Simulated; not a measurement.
# C₂H₄N₂S: a spread of methods, bases and states

Aim: run C₂H₄N₂S under a spread of inputs, and see what each costs and gives.

Program: an electronic-structure code, Gaussian basis. Level of theory: the settings change from run to run. These are calculated values, not measurements.

**1. The molecule**

The geometry comes from an earlier relaxation with PBE0-D4/def2-TZVP; it is a stationary point, not always the lowest conformer.

SMILES `C=NC(=N)S`, 9 atoms, charge 0, spin multiplicity 1.

Atoms are counted from 1 here; the program's logs count them from 0.

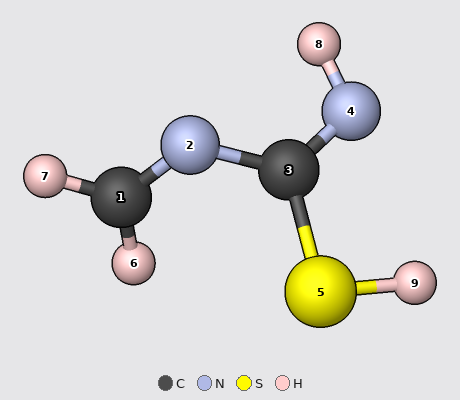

The geometry (carbon dark grey, nitrogen light blue, sulfur yellow, hydrogen pink); atoms are numbered from 1 in the order of the file.

**2. B2GP-PLYP/cc-pVTZ-DK**

This run has a point charge of 0.50 e beside it.

in.yaml reads:

```yaml
crystal:
  periodic: [false, false, false]
  atoms:
    - {symbol: C, position_ang: [0.721753, 0.900883, -1.185144]}
    - {symbol: N, position_ang: [0.899109, -0.111630, -0.453182]}
    - {symbol: C, position_ang: [-0.093102, -0.487173, 0.466789]}
    - {symbol: N, position_ang: [-0.606013, -1.637876, 0.528567]}
    - {symbol: S, position_ang: [-0.530389, 0.794252, 1.604225]}
    - {symbol: H, position_ang: [-0.172795, 1.530976, -1.139641]}
    - {symbol: H, position_ang: [1.493724, 1.164329, -1.906186]}
    - {symbol: H, position_ang: [-0.194880, -2.237578, -0.186165]}
    - {symbol: H, position_ang: [-1.428906, 0.037516, 2.253537]}
basis:
  gaussian: {orbitals: cc-pVTZ-DK, point_charges: [{charge: 0.50, position_ang: [4.575, -0.498, 0.997]}]}
hamiltonian: {xc: {name: B2GP-PLYP}}
```

On the command line:

```bash
> dft run in.yaml --threads 2 --pin off --events-out ev --progress --plain --max-ram 4352MiB
```

Output:

```text
Functional definition: B2GP-PLYP
  name "B2GP-PLYP"
  cite "Karton, Tarnopolsky, Lamère, Schatz & Martin, J. Phys. Chem. A 112, 12868 (2008) doi:10.1021/jp801805p"
  cite "Becke, Phys. Rev. A 38, 3098 (1988) doi:10.1103/PhysRevA.38.3098"
  cite "Lee, Yang & Parr, Phys. Rev. B 37, 785 (1988) doi:10.1103/PhysRevB.37.785"
  parameter a = 0.65
  parameter c = 0.36
  exchange = (1 - a)*b88_x + a*exact_x
  correlation = (1 - c)*lyp_c + c*(mp2_os + mp2_ss)
1220 factors; integrals over basis functions are off by at most 6.9e-4 eV
mean field evaluation 1: about -15962.6407 eV, gradient 4.7e1 eV
mean field evaluation 2: about -15962.8840 eV, gradient 4.7e1 eV
mean field evaluation 4: about -15967.5354 eV, gradient 5.4e0 eV
mean field evaluation 8: about -15967.6279 eV, gradient 6.6e-1 eV
mean field evaluation 16: about -15967.6295 eV, gradient 8.6e-4 eV
mean field -15967.62953386 eV, -586.7995621214 hartree, gradient 7.8e-6 eV, S^2 0.000000; 0 other end points of the search recorded, 0 dependent functions left out
9 core orbitals not correlated: weight in the atoms' cores, before any rotation towards them, 1.000 or more for the frozen orbitals, at most 0.000 for the correlated occupied ones
reference -15967.62964652 eV, -586.7995662614 hartree; 14, 14 occupied and 187, 187 virtual orbitals, 1220 factors
second order -28.22009062 eV of doubles, -0.00000000 eV of singles
Total energy: -15977.78887914 eV, -587.1729111742 hartree
Relativity: scalar
```

It took 7.5 s on 2 threads of Arm Neoverse V2, shared host.

**3. RPA/pcseg-2**

Options: density fitting with def2-universal-jkfit, the search for lower states set to full.

in.yaml, as its differences from that of step 2:

```diff
@@ -13,3 +13,5 @@
 basis:
-  gaussian: {orbitals: cc-pVTZ-DK, point_charges: [{charge: 0.50, position_ang: [4.575, -0.498, 0.997]}]}
-hamiltonian: {xc: {name: B2GP-PLYP}}
+  gaussian: {orbitals: pcseg-2, fitting: {mean_field: def2-universal-jkfit}}
+hamiltonian: {xc: {name: r2SCAN}}
+correlation: {method: rpa}
+scf: {lower_state_search: full}
```

The command is unchanged.

Output, cut to the lines that bear on the results:

```text
Functional definition: r2SCAN
  name "r2SCAN"
  cite "Furness, Kaplan, Ning, Perdew & Sun, J. Phys. Chem. Lett. 11, 8208 (2020) doi:10.1021/acs.jpclett.0c02405"
  cite "Furness, Kaplan, Ning, Perdew & Sun, J. Phys. Chem. Lett. 11, 9248 (2020) doi:10.1021/acs.jpclett.0c03077"
  parent r2scan
[...]
504 factors; integrals over basis functions are off by at most 1.2e0 eV
[...]
mean field -15952.10326950 eV, -586.2289824303 hartree, gradient 9.5e-6 eV, S^2 0.000000; 1 other end points of the search recorded, 0 dependent functions left out
9 core orbitals not correlated: weight in the atoms' cores, before any rotation towards them, 1.000 or more for the frozen orbitals, at most 0.000 for the correlated occupied ones
reference -15904.65501219 eV, -584.4852911357 hartree; 14, 14 occupied and 187, 187 virtual orbitals, 504 factors
Total energy: -15941.27292135 eV, -585.8309744766 hartree
```

It took 11 s on 2 threads of Arm Neoverse V2, shared host.

**4. RPA/6-31++G****

Options: finite nuclei, the search for lower states set to full.

in.yaml, as its differences from that of step 3:

```diff
@@ -13,4 +13,4 @@
 basis:
-  gaussian: {orbitals: pcseg-2, fitting: {mean_field: def2-universal-jkfit}}
-hamiltonian: {xc: {name: r2SCAN}}
+  gaussian: {orbitals: "6-31++G**", nuclear_model: gaussian}
+hamiltonian: {xc: {name: PBE0}}
 correlation: {method: rpa}
```

Same command.

Output, cut to the lines that bear on the results:

```text
Functional definition: PBE0
  name "PBE0"
  cite "Adamo & Barone, J. Chem. Phys. 110, 6158 (1999) doi:10.1063/1.478522"
  cite "Perdew, Burke & Ernzerhof, Phys. Rev. Lett. 77, 3865 (1996) doi:10.1103/PhysRevLett.77.3865"
  parent pbe
[...]
1113 factors; integrals over basis functions are off by at most 9.9e-4 eV
[...]
mean field -15943.36460030 eV, -585.9078422603 hartree, gradient 3.2e-6 eV, S^2 0.000000; 0 other end points of the search recorded, 0 dependent functions left out
9 core orbitals not correlated: weight in the atoms' cores, before any rotation towards them, 1.000 or more for the frozen orbitals, at most 0.000 for the correlated occupied ones
reference -15902.77232359 eV, -584.4161036058 hartree; 14, 14 occupied and 100, 100 virtual orbitals, 1113 factors
Total energy: -15931.08115211 eV, -585.4564338655 hartree
```

Wall time 4.1 s (2 threads of Arm Neoverse V2, shared host).

**5. BHLYP/def2-SVP**

Options: density fitting with def2-universal-jkfit, high accuracy, the search for lower states set to full.

in.yaml, as its differences from that of step 4:

```diff
@@ -13,5 +13,6 @@
 basis:
-  gaussian: {orbitals: "6-31++G**", nuclear_model: gaussian}
-hamiltonian: {xc: {name: PBE0}}
-correlation: {method: rpa}
+  gaussian: {orbitals: def2-SVP, fitting: {mean_field: def2-universal-jkfit}}
+hamiltonian: {xc: {name: BHLYP}}
+accuracy: high
 scf: {lower_state_search: full}
+output: {forces: true}
```

Launched as before.

Output, cut to the lines that bear on the results:

```text
Functional definition: BHLYP
  name "BHLYP"
  cite "Becke, J. Chem. Phys. 98, 1372 (1993) doi:10.1063/1.464304"
  cite "Becke, Phys. Rev. A 38, 3098 (1988) doi:10.1103/PhysRevA.38.3098"
  cite "Lee, Yang & Parr, Phys. Rev. B 37, 785 (1988) doi:10.1103/PhysRevB.37.785"
[...]
504 factors; integrals over basis functions are off by at most 3.1e-1 eV
[...]
mean field -15942.69103803 eV, -585.8830893035 hartree, gradient 4.4e-8 eV, S^2 0.000000; 0 other end points of the search recorded, 0 dependent functions left out
[...]
reference -15942.69106394 eV, -585.8830902556 hartree; 23, 23 occupied and 71, 71 virtual orbitals, 504 factors
Total energy: -15942.69106394 eV, -585.8830902556 hartree
Atom 0 at     0.721753     0.900883    -1.185144 Å, force     0.132779    -0.349579     0.194667 eV/Å
Atom 1 at     0.899109    -0.111630    -0.453182 Å, force    -0.186798     0.253172    -0.180028 eV/Å
Atom 2 at    -0.093102    -0.487173     0.466789 Å, force    -0.093856    -0.519867    -0.114862 eV/Å
Atom 3 at    -0.606013    -1.637876     0.528567 Å, force     0.314556     0.370563    -0.121751 eV/Å
Atom 4 at    -0.530389     0.794252     1.604225 Å, force    -0.139284    -0.010682     0.169593 eV/Å
Atom 5 at    -0.172795     1.530976    -1.139641 Å, force     0.002815     0.022361    -0.004405 eV/Å
Atom 6 at     1.493724     1.164329    -1.906186 Å, force     0.010144     0.056912    -0.045653 eV/Å
Atom 7 at    -0.194880    -2.237578    -0.186165 Å, force    -0.077270     0.095531     0.115047 eV/Å
Atom 8 at    -1.428906     0.037516     2.253537 Å, force     0.036914     0.081589    -0.012609 eV/Å
Dipole moment:    -0.006712     0.341635    -0.341033 e Å
```

Run time: 3.4 s. Hardware: 2 threads of Arm Neoverse V2, shared host.

Largest force 0.541 eV/Å, dipole 2.32 D.

**6. PBEsol/cc-pVTZ**

Set apart from the defaults: unrestricted orbitals, atoms shaken by 0.08 Å, finite nuclei, the search for lower states set to off.

in.yaml reads:

```yaml
crystal:
  periodic: [false, false, false]
  atoms:
    - {symbol: C, position_ang: [0.709922, 0.911872, -1.110578]}
    - {symbol: N, position_ang: [0.936926, -0.036942, -0.434287]}
    - {symbol: C, position_ang: [-0.048992, -0.556190, 0.299554]}
    - {symbol: N, position_ang: [-0.640906, -1.548533, 0.514067]}
    - {symbol: S, position_ang: [-0.630684, 0.858166, 1.579293]}
    - {symbol: H, position_ang: [-0.177081, 1.645728, -1.158591]}
    - {symbol: H, position_ang: [1.473561, 1.136879, -1.853180]}
    - {symbol: H, position_ang: [-0.193874, -2.322211, -0.232519]}
    - {symbol: H, position_ang: [-1.485371, 0.114927, 2.288192]}
basis:
  gaussian: {orbitals: cc-pVTZ, nuclear_model: gaussian}
magnetization: {spin_polarized: true, initial_magnetization: 0}
hamiltonian: {xc: {name: PBEsol}}
scf: {lower_state_search: off}
```

The command is unchanged.

Output, cut to the lines that bear on the results:

```text
Functional definition: PBEsol
  name "PBEsol"
  cite "Perdew et al., Phys. Rev. Lett. 100, 136406 (2008) doi:10.1103/PhysRevLett.100.136406"
  cite "Perdew, Burke & Ernzerhof, Phys. Rev. Lett. 77, 3865 (1996) doi:10.1103/PhysRevLett.77.3865"
  parent pbesol
[...]
1186 factors; their error is unknown
[...]
mean field -15905.79214336 eV, -584.5270799352 hartree, gradient 4.3e-6 eV, S^2 0.000000; 0 other end points of the search recorded, 0 dependent functions left out
reference -15905.79217984 eV, -584.5270812759 hartree; 23, 23 occupied and 187, 187 virtual orbitals, 1186 factors
Total energy: -15905.79217984 eV, -584.5270812759 hartree
Checks for a lower state left out: stability, starts, cluster_reference, orbital_swaps, neighbouring_geometries, increment
```

Run time: 3.1 s. Hardware: 2 threads of Arm Neoverse V2, shared host.

⟨S²⟩ 0.000.

**7. revPBE0/6-31++G****

This run has charge +1, multiplicity 2, atoms shaken by 0.08 Å, D3(BJ) dispersion.

in.yaml reads:

```yaml
crystal:
  periodic: [false, false, false]
  atoms:
    - {symbol: C, position_ang: [0.726219, 0.894647, -1.240055]}
    - {symbol: N, position_ang: [0.869580, -0.150441, -0.484214]}
    - {symbol: C, position_ang: [-0.146231, -0.661798, 0.358125]}
    - {symbol: N, position_ang: [-0.622612, -1.775439, 0.664309]}
    - {symbol: S, position_ang: [-0.520069, 0.779039, 1.674170]}
    - {symbol: H, position_ang: [-0.260334, 1.598546, -1.135924]}
    - {symbol: H, position_ang: [1.409673, 1.179198, -2.029639]}
    - {symbol: H, position_ang: [-0.214274, -2.175709, -0.206692]}
    - {symbol: H, position_ang: [-1.392326, -0.002687, 2.219946]}
basis:
  gaussian: {orbitals: "6-31++G**"}
total_charge: 1
magnetization: {spin_polarized: true, initial_magnetization: 1}
hamiltonian: {xc: {name: revPBE0}, dispersion: d3bj}
```

Same command.

Output, cut to the lines that bear on the results:

```text
Functional definition: revPBE0
  name "revPBE0"
  cite "Zhang & Yang, Phys. Rev. Lett. 80, 890 (1998) doi:10.1103/PhysRevLett.80.890"
  cite "Adamo & Barone, J. Chem. Phys. 110, 6158 (1999) doi:10.1063/1.478522"
  cite "Perdew, Burke & Ernzerhof, Phys. Rev. Lett. 77, 3865 (1996) doi:10.1103/PhysRevLett.77.3865"
[...]
1317 factors; their error is unknown
[...]
mean field -15938.45383293 eV, -585.7273748881 hartree, gradient 1.9e-5 eV, S^2 0.765456; 2 other end points of the search recorded, 0 dependent functions left out
reference -15938.45390996 eV, -585.7273777191 hartree; 23, 22 occupied and 100, 101 virtual orbitals, 1317 factors
Total energy: -15938.91621514 eV, -585.7443671208 hartree
```

Wall time 8 s (2 threads of Arm Neoverse V2, shared host).

⟨S²⟩ 0.765.

**8. revPBE/x2c-TZVPPall**

Options: charge -1, multiplicity 2, atoms shaken by 0.03 Å, a point charge of 1.00 e beside it, D3(BJ) dispersion, the search for lower states set to off.

in.yaml reads:

```yaml
crystal:
  periodic: [false, false, false]
  atoms:
    - {symbol: C, position_ang: [0.692006, 0.873628, -1.202462]}
    - {symbol: N, position_ang: [0.889226, -0.142401, -0.530743]}
    - {symbol: C, position_ang: [-0.132470, -0.452943, 0.460622]}
    - {symbol: N, position_ang: [-0.617123, -1.600280, 0.497194]}
    - {symbol: S, position_ang: [-0.501810, 0.779375, 1.612981]}
    - {symbol: H, position_ang: [-0.211670, 1.504577, -1.120610]}
    - {symbol: H, position_ang: [1.475226, 1.158988, -1.918448]}
    - {symbol: H, position_ang: [-0.216076, -2.204398, -0.226807]}
    - {symbol: H, position_ang: [-1.457531, 0.076939, 2.235527]}
basis:
  gaussian: {orbitals: x2c-TZVPPall, point_charges: [{charge: 1.00, position_ang: [3.982, 0.592, -0.935]}]}
total_charge: -1
magnetization: {spin_polarized: true, initial_magnetization: 1}
hamiltonian: {xc: {name: revPBE}, dispersion: d3bj}
scf: {lower_state_search: off}
output: {forces: true}
```

Same command.

Output, cut to the lines that bear on the results:

```text
Functional definition: revPBE
  name "revPBE"
  cite "Zhang & Yang, Phys. Rev. Lett. 80, 890 (1998) doi:10.1103/PhysRevLett.80.890"
  cite "Perdew, Burke & Ernzerhof, Phys. Rev. Lett. 77, 3865 (1996) doi:10.1103/PhysRevLett.77.3865"
[...]
1198 factors; their error is unknown
[...]
mean field -15987.78983268 eV, -587.5404394379 hartree, gradient 6.5e-6 eV, S^2 0.751938; 0 other end points of the search recorded, 0 dependent functions left out
[...]
reference -15987.78988147 eV, -587.5404412308 hartree; 24, 23 occupied and 198, 199 virtual orbitals, 1198 factors
Total energy: -15988.34174598 eV, -587.5607218776 hartree
Relativity: scalar
Atom 0 at     0.692006     0.873628    -1.202462 Å, force    -0.512891     5.902912    -3.679078 eV/Å
Atom 1 at     0.889226    -0.142401    -0.530743 Å, force     0.059028    -5.831166     5.169682 eV/Å
Atom 2 at    -0.132470    -0.452943     0.460622 Å, force     3.692252     0.859804    -2.743422 eV/Å
Atom 3 at    -0.617123    -1.600280     0.497194 Å, force    -2.017630    -3.288481     1.121948 eV/Å
Atom 4 at    -0.501810     0.779375     1.612981 Å, force    -0.305141     1.668202     0.734064 eV/Å
Atom 5 at    -0.211670     1.504577    -1.120610 Å, force     0.328189     0.218448    -0.226436 eV/Å
Atom 6 at     1.475226     1.158988    -1.918448 Å, force     0.332100     0.485659    -0.422408 eV/Å
Atom 7 at    -0.216076    -2.204398    -0.226807 Å, force    -0.006377     0.285681    -0.148827 eV/Å
Atom 8 at    -1.457531     0.076939     2.235527 Å, force    -0.155486    -0.279083     0.151338 eV/Å
Dipole moment:    -0.935909    -0.043812     0.717333 e Å
Checks for a lower state left out: stability, starts, cluster_reference, orbital_swaps, neighbouring_geometries, increment
```

Run time: 5 s. Hardware: 2 threads of Arm Neoverse V2, shared host.

Largest force 7.793 eV/Å, ⟨S²⟩ 0.752.

**9. r2SCAN/def2-mTZVPP**

Set apart from the defaults: atoms shaken by 0.08 Å, a grid of angular degree 23, D3(BJ) dispersion.

in.yaml reads:

```yaml
crystal:
  periodic: [false, false, false]
  atoms:
    - {symbol: C, position_ang: [0.666473, 0.843137, -1.282034]}
    - {symbol: N, position_ang: [0.722447, -0.103960, -0.580355]}
    - {symbol: C, position_ang: [0.034638, -0.484560, 0.361118]}
    - {symbol: N, position_ang: [-0.464906, -1.664875, 0.464750]}
    - {symbol: S, position_ang: [-0.618526, 0.811233, 1.554353]}
    - {symbol: H, position_ang: [-0.107108, 1.505805, -1.046976]}
    - {symbol: H, position_ang: [1.483139, 1.178727, -1.830032]}
    - {symbol: H, position_ang: [-0.126403, -2.341148, -0.138203]}
    - {symbol: H, position_ang: [-1.462115, 0.035971, 2.170687]}
basis:
  gaussian: {orbitals: def2-mTZVPP, final_grid: {core_spheres: 8, valence_spheres: 7, degree: 23}}
hamiltonian: {xc: {name: r2SCAN}, dispersion: d3bj}
output: {forces: true}
```

The command is unchanged.

Output, cut to the lines that bear on the results:

```text
Warning: the engine holds no damping parameters fitted to this dispersion correction and functional, so the run takes those fitted to r2scan beside the three-body term, which d3bj leaves out (hamiltonian.dispersion, under Limitations)
Functional definition: r2SCAN
  name "r2SCAN"
  cite "Furness, Kaplan, Ning, Perdew & Sun, J. Phys. Chem. Lett. 11, 8208 (2020) doi:10.1021/acs.jpclett.0c02405"
  cite "Furness, Kaplan, Ning, Perdew & Sun, J. Phys. Chem. Lett. 11, 9248 (2020) doi:10.1021/acs.jpclett.0c03077"
  parent r2scan
[...]
1156 factors; their error is unknown
[...]
mean field -15950.01305982 eV, -586.1521686413 hartree, gradient 2.4e-5 eV, S^2 0.000000; 0 other end points of the search recorded, 0 dependent functions left out
[...]
reference -15950.01306939 eV, -586.1521689928 hartree; 23, 23 occupied and 110, 110 virtual orbitals, 1156 factors
Total energy: -15950.07187072 eV, -586.1543299019 hartree
Atom 0 at     0.666473     0.843137    -1.282034 Å, force    -0.489000     5.308893    -2.299945 eV/Å
Atom 1 at     0.722447    -0.103960    -0.580355 Å, force     6.024554    -3.896381    -1.122308 eV/Å
Atom 2 at     0.034638    -0.484560     0.361118 Å, force    -5.914510    -3.663136     5.436942 eV/Å
Atom 3 at    -0.464906    -1.664875     0.464750 Å, force    -1.191779     1.837641     2.613602 eV/Å
Atom 4 at    -0.618526     0.811233     1.554353 Å, force     1.433887     0.782335    -1.031354 eV/Å
Atom 5 at    -0.107108     1.505805    -1.046976 Å, force    -1.680864     1.769603    -0.486160 eV/Å
Atom 6 at     1.483139     1.178727    -1.830032 Å, force     1.309139     0.241665    -1.736484 eV/Å
Atom 7 at    -0.126403    -2.341148    -0.138203 Å, force     1.221003    -1.351505    -1.823049 eV/Å
Atom 8 at    -1.462115     0.035971     2.170687 Å, force    -0.712430    -1.029113     0.448756 eV/Å
Dipole moment:     0.160472     0.255320    -0.407252 e Å
```

Wall time 2.2 s (2 threads of Arm Neoverse V2, shared host).

Largest force 8.830 eV/Å, dipole 2.43 D.

**10. SVWN5/def2-SVPD**

Set apart from the defaults: the search for lower states set to off.

in.yaml reads:

```yaml
crystal:
  periodic: [false, false, false]
  atoms:
    - {symbol: C, position_ang: [0.721753, 0.900883, -1.185144]}
    - {symbol: N, position_ang: [0.899109, -0.111630, -0.453182]}
    - {symbol: C, position_ang: [-0.093102, -0.487173, 0.466789]}
    - {symbol: N, position_ang: [-0.606013, -1.637876, 0.528567]}
    - {symbol: S, position_ang: [-0.530389, 0.794252, 1.604225]}
    - {symbol: H, position_ang: [-0.172795, 1.530976, -1.139641]}
    - {symbol: H, position_ang: [1.493724, 1.164329, -1.906186]}
    - {symbol: H, position_ang: [-0.194880, -2.237578, -0.186165]}
    - {symbol: H, position_ang: [-1.428906, 0.037516, 2.253537]}
basis:
  gaussian: {orbitals: def2-SVPD}
hamiltonian: {xc: {name: SVWN5}}
scf: {lower_state_search: off}
output: {forces: true}
```

Launched as before.

Output, cut to the lines that bear on the results:

```text
Functional definition: SVWN5
  name "SVWN5"
  cite "Dirac, Proc. Camb. Phil. Soc. 26, 376 (1930) doi:10.1017/S0305004100016108"
  cite "Slater, Phys. Rev. 81, 385 (1951) doi:10.1103/PhysRev.81.385"
  cite "Vosko, Wilk & Nusair, Can. J. Phys. 58, 1200 (1980) doi:10.1139/p80-159"
[...]
1214 factors; their error is unknown
[...]
mean field -15866.05786078 eV, -583.0668719834 hartree, gradient 7.3e-6 eV, S^2 0.000000; 0 other end points of the search recorded, 0 dependent functions left out
[...]
reference -15866.05790944 eV, -583.0668737715 hartree; 23, 23 occupied and 116, 116 virtual orbitals, 1214 factors
Total energy: -15866.05790944 eV, -583.0668737715 hartree
Atom 0 at     0.721753     0.900883    -1.185144 Å, force     0.192856    -0.012206    -0.109138 eV/Å
Atom 1 at     0.899109    -0.111630    -0.453182 Å, force    -0.429841    -0.458997     0.679078 eV/Å
Atom 2 at    -0.093102    -0.487173     0.466789 Å, force     0.548768     0.384288    -0.115508 eV/Å
Atom 3 at    -0.606013    -1.637876     0.528567 Å, force    -0.384359    -0.159740     0.236224 eV/Å
Atom 4 at    -0.530389     0.794252     1.604225 Å, force     0.414456     0.537524    -0.263389 eV/Å
Atom 5 at    -0.172795     1.530976    -1.139641 Å, force    -0.579346     0.359918     0.091435 eV/Å
Atom 6 at     1.493724     1.164329    -1.906186 Å, force     0.453772     0.164576    -0.433497 eV/Å
Atom 7 at    -0.194880    -2.237578    -0.186165 Å, force     0.168919    -0.438485    -0.338478 eV/Å
Atom 8 at    -1.428906     0.037516     2.253537 Å, force    -0.385224    -0.376878     0.253274 eV/Å
Dipole moment:     0.016419     0.336017    -0.319651 e Å
Checks for a lower state left out: stability, starts, cluster_reference, orbital_swaps, neighbouring_geometries, increment
```

It took 1.2 s on 2 threads of Arm Neoverse V2, shared host.

Largest force 0.926 eV/Å, dipole 2.23 D.

**11. The runs in one table**

| level | charge | multiplicity | geometry | functions | energy (eV) | time |
| --- | --- | --- | --- | --- | --- | --- |
| B2GP-PLYP/cc-pVTZ-DK | 0 | 1 | relaxed, point charge | 210 | -15977.789 | 7.5 s |
| RPA/pcseg-2 | 0 | 1 | relaxed | 210 | -15941.273 | 11 s |
| RPA/6-31++G** | 0 | 1 | relaxed | 118 | -15931.081 | 4.1 s |
| BHLYP/def2-SVP | 0 | 1 | relaxed | 94 | -15942.691 | 3.4 s |
| PBEsol/cc-pVTZ | 0 | 1 | shaken | 210 | -15905.792 | 3.1 s |
| revPBE0/6-31++G** | 1 | 2 | shaken | 118 | -15938.916 | 8 s |
| revPBE/x2c-TZVPPall | -1 | 2 | shaken, point charge | 222 | -15988.342 | 5 s |
| r2SCAN/def2-mTZVPP | 0 | 1 | shaken | 133 | -15950.072 | 2.2 s |
| SVWN5/def2-SVPD | 0 | 1 | relaxed | 139 | -15866.058 | 1.2 s |

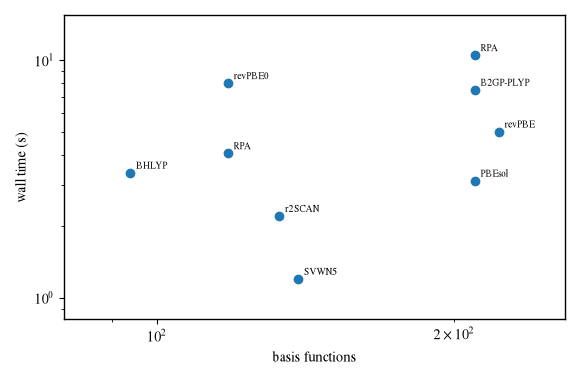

Wall time against the number of basis functions (shared host).

**12. Outcome**

| quantity | value |
| --- | --- |
| runs | 9 |
| quickest | SVWN5/def2-SVPD, 1.2 s |
| slowest | RPA/pcseg-2, 11 s |
| spread of total energies, same state and geometry | 76.6 eV |
| dipole, same state and geometry | 2.23 to 2.32 D |

In words: RPA/pcseg-2 took 9 times as long as SVWN5/def2-SVPD. Total energies of the same state differ by 77 eV between levels, so only differences within one level mean anything. At the PBE0-D4/def2-TZVP geometry and in the same state, other levels leave forces up to 0.93 eV/Å (SVWN5/def2-SVPD), against 8.8 eV/Å where the atoms were moved. The dipole changes by 4 % between the lowest and highest value.
